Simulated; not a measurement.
# Y_i (4-fold void) (+2) in a 64-atom cell of YF3 (Pnma), part 2 of 2

Aim: the structure, spin and electronic states of Y_i (4-fold void) in YF3 (Pnma) with charge +2. The model is a cell of 64 host atoms with 1 Y put in.

Plane-wave PAW DFT, PBEsol and r2SCAN; relaxation and single points of a defect supercell at fixed charge in a uniform background.

So far: Starting point; Geometry, PBEsol.

### Step 2. Geometry, PBEsol (continued)

Level of this step: plane-wave PAW DFT, PBEsol; relaxation of all atoms of a defect supercell at fixed charge in a uniform background.

Relaxation path:

```tsv
step	energy less that of the first step (eV)	largest force component (eV/Å)
1	0.0000	9.5990
2	-6.9944	4.3877
3	-9.4966	0.7361
4	-10.0201	0.3576
5	-10.0932	0.2320
6	-10.1270	0.1584
7	-10.1278	0.1727
8	-10.1316	0.0417
9	-10.1327	0.0280
10	-10.1329	0.0052
```

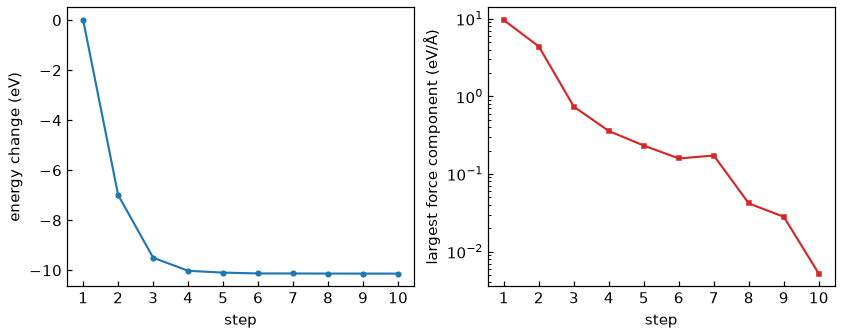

Energy and largest force along the relaxation.

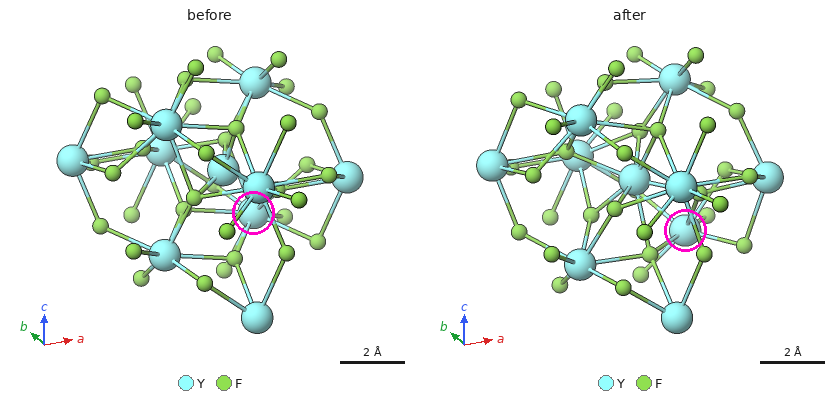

Before and after: the atoms that start within 5 Å of the centre. Y37, which moves most, is ringed if it is among them.

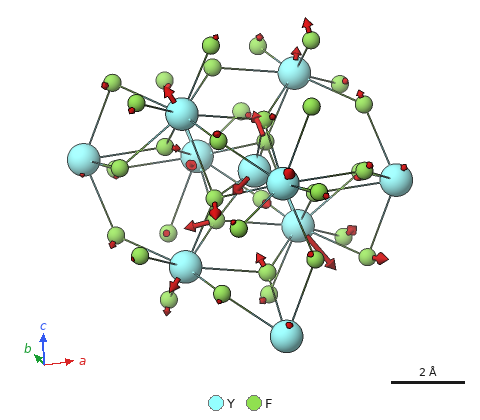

Displacements in the relaxation from the typed sites near the centre, exaggerated, the mean shift taken out; the longest in the cell stands for 0.68 Å.

The atoms that moved most (Å, from the sites as typed, ahead of the random displacement, the mean shift of all atoms taken out):

```tsv
atom	dx	dy	dz	length
Y37	0.343	0.235	-0.532	0.676
F19	-0.254	0.183	0.302	0.435
Y65	-0.302	0.080	-0.297	0.431
F63	-0.345	-0.140	-0.105	0.387
F53	0.159	-0.264	-0.171	0.352
Y3	-0.139	-0.065	0.255	0.298
Y7	0.173	-0.134	0.182	0.285
F56	0.276	-0.034	0.012	0.278
```

The largest force component ends at 0.0052 eV/Å, within the tolerance of 0.02 eV/Å. The energy fell by 10.13 eV, counted from the randomly displaced start.

Neighbours of Y65 at the end:

```tsv
atom	distance (Å)
F19	2.100
F53	2.112
F63	2.133
F43	2.165
F9	2.222
F29	2.336
F41	2.430
Y37	3.020
```

### Step 3. Single point

The relaxed structure is kept and the sampling changed to a 2×2×2 shifted mesh. This run also reports how far each state near the gap is spread, and the spin density at the nuclei.

The sampling is now a 2×2×2 shifted mesh.

The input, qp2_M1.point/input.yaml:

```yaml
crystal:
  checkpoint: "../qp2_M1.relax.run"
  host: checkpoint
total_charge: 2
basis:
  ecutwfc: 420
  xc_grid: 2
hamiltonian:
  xc: pbesol
kpoints:
  mp_grid: { grid: [2, 2, 2], shift: [0.5, 0.5, 0.5] }
magnetization:
  spin_polarized: true
  initial_magnetization: 1
  spin_locking: { lock_magnetization: hard }
scf:
  occupations: { method: fermi_dirac, width: 0.01 }
  max_iter: 60
output:
  forces: true
  eigenvalues: true
  charged_corrections:
    epsilon: [2.82, 2.74, 2.68]
    static_epsilon: [10.04, 9.91, 15.72]
    defect_position: [0.287349, 0.217469, 0.00173]
  eigenstates: { localisation: true }
  populations: true
  efg: {}
checkpoint:
  read: "../qp2_M1.relax.run"
  write: "../qp2_M1.point.run"
  compress: false
  write_wavefunctions: false
  write_every: 100000
```

Launch:

```
> dft run input.yaml --threads 4 --pin off --max-ram 7536MiB --backend cpu --events-out ev --progress --plain --runs-dir out
```

Numbers of over 12 decimals in the logs are rounded to 6 here.

The log of the run:

```text
[...]
crystal.checkpoint: the structure is that of <dir>, a `relax` run, at its step 10: its result, under pbesol at a charge of 2 e; 65 atoms read, 0 with a starting moment; crystal.structure_sha256 for this input is
Y: output.efg is read without spin–orbit coupling, which moves field gradients at and beside such atoms by some per cent and up to a factor of two; PAW files take it under magnetization.noncollinear and magnetization.spin_orbit
[...]
Crystal: 65 atoms, lattice volume = 756.720 Å³
Basis set: ecut = 420 eV, 14795 PW (Γ), exchange–correlation on 128×128×120 points (8 copies of the dense FFT grid, shifted against one another)
Bands: 326, of which v1, the nominal top of the filled ones, is band 261 counted from 1 (260 counted from 0)
Symmetry: 1 space group operations
[...]
k-points: 4 of 8 (time reversal used)
[...]
Stability of the state it starts from, as read at its close in the collinear treatment: not read negative (Ritz values of 1 − χ₀K, real part plus size of imaginary part, from 1.1 to 1.8, by its mixing steps under no symmetry); [...]
Starting moments: Σ|m| = 1 μB on 65 of 65 sites; this step starts from the density that it was given
[...]
iter 1 solved again at ethr=4.31e-8 eV; its pass at ethr=3.10e-3 eV (dr2=2.25e-4 eV) is discarded
[...]
SCF iter   5: F=-103088.144216 eV  HF=-103088.144216 eV  |F-HF|=1.98e-9  |Δ(HF+E_count)|=   1.47e-8  Δρ=6.52e-7 (↑6.47e-7 ↓6.52e-7)  dr2=8.65e-9  dr2_m=1.40e-10  M=1.000 μB ∫|m|=1.031 μB  ethr=1.01e-11  ⟨swp⟩=3.0  Hψ=5671  notcnv=0
SCF 1 converged in 5 iterations: F = -103088.144216 eV  dr2 = 8.65e-9
[...]
SCF converged after 5 iterations
Magnetization: 1.0000 μB (261.0000 up, 260.0000 down)
Absolute magnetization: 1.0351 μB (∫|ρ↑−ρ↓|, with the PAW one-centre terms)
[...]
Per-site moments (μB) at R_I (Å): [(3.3497100820289754e-5, 0.924069), (0.000259653, 0.918845), (0.026602, 0.903114), [... 62 left out ...]
Free energy (F): -103088.144216 eV
[...]
Internal energy: -103088.144216 eV  (E = F + TS)
E sigma→0 (E₀):  -103088.144216 eV
Fermi energy:    12.235133 (↑ 12.355419, ↓ 9.458396) eV
[...]
--- Forces (eV/Å), atoms counted from 1 ---
  atom   1  Y      0.00216875     0.00041371    -0.00041049
  atom   2  Y     -0.00306795    -0.00007774     0.00031457
  [... 4 atoms left out ...]
  atom   7  Y     -0.00365418     0.00009693    -0.00020776
  [... 1 atom left out ...]
  atom   9  F      0.00117817     0.00104047     0.00093841
  [... 9 atoms left out ...]
  atom  19  F     -0.00281559    -0.00112730    -0.00087505
  [... 9 atoms left out ...]
  atom  29  F     -0.00555034     0.00534423    -0.00302079
  [... 1 atom left out ...]
  atom  31  F     -0.00016077     0.00315665     0.00155504
  [... 9 atoms left out ...]
  atom  41  F     -0.00021738    -0.00314830    -0.00107149
  [... 1 atom left out ...]
  atom  43  F      0.00183061     0.00275064    -0.00132514
  [... 9 atoms left out ...]
  atom  53  F      0.00098587    -0.00137719    -0.00110858
  [... 9 atoms left out ...]
  atom  63  F     -0.00393120     0.00183491    -0.00161663
  [... 1 atom left out ...]
  atom  65  Y      0.00183460    -0.00629721     0.00760178
  max |Σ_I F_I| component: 1.13e-5 eV/Å
--- PAW observables at the nuclei: V_zz in 10²¹ V/m², potentials from the cell's mean, atoms counted from 1 ---
  [... 12 lines on atoms farther from the defect left out ...]
  atom   7  Y  V_zz =    -4.960237   η = 0.9842   by run symmetry: allowed
            electrostatic potential = -5714.914229 V   contact ρ = 443145.181314 e/Å³   contact ρ_s (e/Å³): all electrons +0.013796, valence +0.013892
  [... 2 lines on atoms farther from the defect left out ...]
  atom   9  F  V_zz =    +3.323620   η = 0.1735   by run symmetry: allowed
[...]
atom  19  F  V_zz =    +6.163644   η = 0.3953   by run symmetry: allowed
[...]
atom  29  F  V_zz =    -5.784457   η = 0.1382   by run symmetry: allowed
[...]
atom  31  F  V_zz =    -5.824547   η = 0.4682   by run symmetry: allowed
[...]
atom  41  F  V_zz =    -4.998880   η = 0.3832   by run symmetry: allowed
[...]
atom  43  F  V_zz =    -4.758662   η = 0.8621   by run symmetry: allowed
[...]
atom  53  F  V_zz =    +5.681759   η = 0.2525   by run symmetry: allowed
[...]
atom  63  F  V_zz =    +5.744627   η = 0.5378   by run symmetry: allowed
[...]
atom  65  Y  V_zz =    +9.266796   η = 0.2955   by run symmetry: allowed
[...]
F Makov-Payne    = n/a  (the rows are of the electrons' constant alone; dft place-levels tells what screens the charge)
[...]
--- Band table (eV; the first three rows and the last of 8) ---
[...]
[... further k-points left out ...]
--- Löwdin populations: 65 sites ---
  site symbol       q [e]    m [muB]
     0      Y      9.6014     0.0004
     1      Y      9.6236     0.0009
  [... 4 atoms left out ...]
     6      Y      9.6426     0.0019
  [... 1 atom left out ...]
     8      F      7.3968     0.0103
  [... 9 atoms left out ...]
    18      F      7.3637     0.0022
  [... 9 atoms left out ...]
    28      F      7.4134     0.0084
  [... 1 atom left out ...]
    30      F      7.4174     0.0005
  [... 9 atoms left out ...]
    40      F      7.4149     0.0015
  [... 1 atom left out ...]
    42      F      7.3780     0.0042
  [... 9 atoms left out ...]
    52      F      7.3892     0.0155
  [... 9 atoms left out ...]
    62      F      7.3779     0.0051
  [... 1 atom left out ...]
    64      Y     10.0924     0.4921
  spilling = 0.002648 (of n_electrons = 521.000000)
```

Run time: 4.2 min. Hardware: 4 threads of Arm Neoverse N1, shared host; peak memory 4.8 GiB; 16 min of CPU time.

In the SCF lines HF is the Harris–Foulkes energy and dr2 the Hartree energy of the density residual, in eV; the loop may stop once dr2 is under the threshold and the program's other checks hold. Hψ counts applications of the Hamiltonian.

Under PBEsol at a 2×2×2 shifted mesh the largest force component on this structure is 0.01 eV/Å.

From eigenstates.tsv, first k-point; energies on the run's zero. The participation number counts the atoms that a state is spread over, of 65; bands count from 0.

```tsv
spin	band	energy (eV)	occupation	participation	largest share on	share
down	254	5.956	1.00	19.5	F52	0.13
down	255	5.990	1.00	18.9	F31	0.14
down	256	6.006	1.00	25.9	F10	0.07
down	257	6.066	1.00	20.5	F64	0.10
down	258	6.099	1.00	13.6	F52	0.17
down	259	6.118	1.00	14.2	F45	0.16
down	260	12.792	0.00	6.5	Y65	0.29
down	261	13.141	0.00	6.6	Y65	0.35
down	262	13.754	0.00	7.8	Y3	0.31
down	263	13.905	0.00	18.8	Y3	0.12
down	264	14.084	0.00	22.5	Y5	0.13
up	255	5.988	1.00	18.3	F31	0.15
up	256	6.005	1.00	25.6	F10	0.07
up	257	6.065	1.00	20.4	F64	0.10
up	258	6.098	1.00	13.8	F52	0.17
up	259	6.117	1.00	14.5	F45	0.16
up	260	11.676	1.00	5.0	Y65	0.34
up	261	13.038	0.00	6.5	Y65	0.35
up	262	13.332	0.00	5.6	Y3	0.39
up	263	13.780	0.00	15.0	Y37	0.15
up	264	13.994	0.00	9.7	Y37	0.28
up	265	14.064	0.00	15.1	Y3	0.21
```

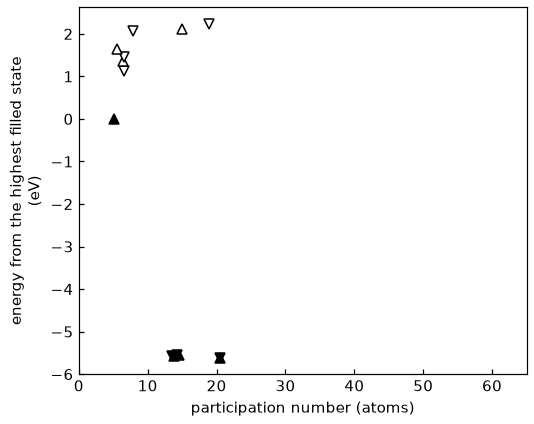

States next to the filling edge at the first k-point: energy against spread. Filled marks are occupied, open marks empty; triangles up and down are the spins.

Under PBEsol at the first k-point of a 2×2×2 shifted mesh, the highest filled state is spin up, spread over 5 of 65 atoms, and the lowest empty one, 1.12 eV above it, is spin down, spread over 7 of 65 atoms.

Löwdin populations of the atoms near the centre, and their excess over far atoms of the same element, which can also hold differences between inequivalent host sites (the log counts sites from 0):

```tsv
atom	distance from the centre (Å)	electrons	excess
Y65	0.43	10.092	0.487
F9	1.82	7.397	-0.009
F43	1.93	7.378	-0.028
F53	2.09	7.389	-0.017
F19	2.15	7.364	-0.042
F29	2.52	7.413	0.007
F63	2.56	7.378	-0.028
F41	2.62	7.415	0.009
```

The largest moments in the atoms' spheres: Y65 0.14, Y37 0.10, Y3 0.03, F53 0.01, F9 0.01, F29 0.01 μB.

Isotropic hyperfine couplings from the contact spin densities (Fermi contact term with core polarisation, no dipolar part), the largest:

```tsv
atom	isotope	distance from the centre (Å)	contact spin density (e/Å³)	A (MHz)
Y65	89Y	0.43	4.00	-130.4
F28	19F	5.25	0.198	123.7
Y37	89Y	3.20	3.75	-122.3
F29	19F	2.52	0.173	108.1
F9	19F	1.82	0.156	97.0
F53	19F	2.09	0.0981	61.1
F47	19F	3.57	0.0876	54.6
F41	19F	2.62	0.0533	33.3
F43	19F	1.93	0.0390	24.3
Y3	89Y	3.15	0.573	-18.7
```

### Step 4. Single point on the relaxed structure, r2SCAN

r2SCAN on the same structure is run to see how far the result rests on the functional, though not on the errors that semilocal functionals share; the sampling changes too, to one point at (¼, ¼, ¼), so differences hold both changes. This run also reports how far each state near the gap is spread, and the spin density at the nuclei.

The sampling is now one point at (¼, ¼, ¼).

qp2_M1.r2scan/input.yaml, as its differences from qp2_M1.point/input.yaml of step 3:

```diff
@@ -5,8 +5,8 @@
 basis:
-  ecutwfc: 420
+  ecutwfc: 500
   xc_grid: 2
 hamiltonian:
-  xc: pbesol
+  xc: r2scan
 kpoints:
-  mp_grid: { grid: [2, 2, 2], shift: [0.5, 0.5, 0.5] }
+  mp_grid: { grid: [1, 1, 1], shift: [0.25, 0.25, 0.25] }
 magnetization:
@@ -29,4 +29,3 @@
 checkpoint:
-  read: "../qp2_M1.relax.run"
-  write: "../qp2_M1.point.run"
+  write: "../qp2_M1.r2scan.run"
   compress: false
```

The log of the run:

```text
[...]
Warning: This run holds its total moment fixed (magnetization.spin_locking.lock_magnetization: hard) and mixes its density by anderson or broyden (scf.mixing.algorithm, typed or taken by auto). [...]
[...]
Crystal: 65 atoms, lattice volume = 756.720 Å³
Basis set: ecut = 500 eV, 19153 PW (Γ), exchange–correlation on 144×144×128 points (8 copies of the dense FFT grid, shifted against one another)
Bands: 326, of which v1, the nominal top of the filled ones, is band 261 counted from 1 (260 counted from 0)
Symmetry: 1 space group operations
[...]
k-points: 1
[...]
Starting moments: Σ|m| = 1 μB on 65 of 65 sites
[...]
atom  63  F  V_zz =    +5.601991   η = 0.5063   by run symmetry: allowed
[...]
atom  65  Y  V_zz =   +10.240017   η = 0.2706   by run symmetry: allowed
[...]
--- Band table (eV) ---
[...]
--- Löwdin populations: 65 sites ---
  site symbol       q [e]    m [muB]
     0      Y      9.4897     0.0004
     1      Y      9.5112     0.0005
  [... 4 atoms left out ...]
     6      Y      9.5306     0.0013
  [... 1 atom left out ...]
     8      F      7.4389     0.0100
  [... 9 atoms left out ...]
    18      F      7.4052     0.0031
  [... 9 atoms left out ...]
    28      F      7.4555     0.0083
  [... 1 atom left out ...]
    30      F      7.4584     0.0006
  [... 9 atoms left out ...]
    40      F      7.4567     0.0026
  [... 1 atom left out ...]
    42      F      7.4203     0.0051
  [... 9 atoms left out ...]
    52      F      7.4310     0.0149
  [... 9 atoms left out ...]
    62      F      7.4203     0.0059
  [... 1 atom left out ...]
    64      Y     10.0005     0.5063
  spilling = 0.002478 (of n_electrons = 521.000000)
[key lines of the parts left out:]
SCF converged after 16 iterations
Magnetization: 1.0000 μB (261.0000 up, 260.0000 down)
Free energy (F): -104650.492329 eV
Fermi energy:    12.356351 (↑ 12.466305, ↓ 9.433640) eV
```

Run time: 3.7 min. Hardware: 4 threads; peak memory 3.4 GiB.

Under r2SCAN at one point at (¼, ¼, ¼) the largest force component on this structure is 0.21 eV/Å, so it isn't at rest in these settings.

Under r2SCAN at one point at (¼, ¼, ¼), the highest filled state is spin up, spread over 4 of 65 atoms, and the lowest empty one, 1.67 eV above it, is spin down, spread over 6 of 65 atoms.

The largest moments in the atoms' spheres: Y65 0.15, Y37 0.11, Y3 0.02, F53 0.01, F9 0.01, F29 0.01 μB.

Isotropic hyperfine couplings from the contact spin densities (Fermi contact term with core polarisation, no dipolar part), the largest:

```tsv
atom	isotope	distance from the centre (Å)	contact spin density (e/Å³)	A (MHz)
Y65	89Y	0.43	3.96	-129.1
Y37	89Y	3.20	3.83	-124.8
F28	19F	5.25	0.198	123.6
F29	19F	2.52	0.165	103.0
F9	19F	1.82	0.144	89.7
```

### Step 5. What came out

```json
{
 "charge": "+2",
 "total moment": "1.00 μB, locked in the input",
 "energy gained in the first finished relaxation of this state as set up": "10.13 eV, from the start as set up",
 "largest displacement from the places given at the start (PBEsol)": "0.68 Å",
 "neighbours of Y65 (PBEsol)": "F 2.10, F 2.11, F 2.13, F 2.16, F 2.22, F 2.34 Å",
 "highest filled state at the first k-point (PBEsol, 2×2×2 shifted mesh)": "spin up, spread over 5 of 65 atoms",
 "lowest empty state at the first k-point (PBEsol, 2×2×2 shifted mesh)": "1.12 eV above it, spin down, spread over 7 of 65 atoms",
 "largest contact hyperfine coupling (PBEsol, 2×2×2 shifted mesh)": "-130 MHz (89Y, Y65)",
 "highest filled state at the first k-point (r2SCAN, one point at (¼, ¼, ¼))": "spin up, spread over 4 of 65 atoms",
 "lowest empty state at the first k-point (r2SCAN, one point at (¼, ¼, ¼))": "1.67 eV above it, spin down, spread over 6 of 65 atoms"
}
```

**Reading.** At charge +2 the cell relaxes by 10.13 eV from its start (a figure that depends in part on that start) in its first finished relaxation; after the last one (PBEsol) atoms stand up to 0.68 Å from the places given at the start; at the first k-point (PBEsol, 2×2×2 shifted mesh) the highest filled state is spread over 5 of 65 atoms and the lowest empty one lies 1.12 eV above it. The energy fell by 10.133 eV from the randomly displaced start; against the sites as typed, Y37 ends farthest off, by 0.68 Å, once the mean shift is taken out. Limits (PBEsol results): the images are only 8.7 Å apart; PBEsol makes the gap too small and tends to spread out bound carriers.

[Logs are printed without paths, hosts, clocks, repeated set-up lines and the standing remarks that a program may print on its own settings, such as how far it seeks lower states.]

[Hosts, paths, dates, database ids (printed as entryN), source tags and the programs' standing remarks are cut or masked in the printed files.]

[A defect's name tells the site on which it was built; relaxed atoms can leave that site.]

[For some hosts the program warned that the k-mesh of the response run may be too coarse for force constants and the static dielectric constant; such warnings are not shown here.]
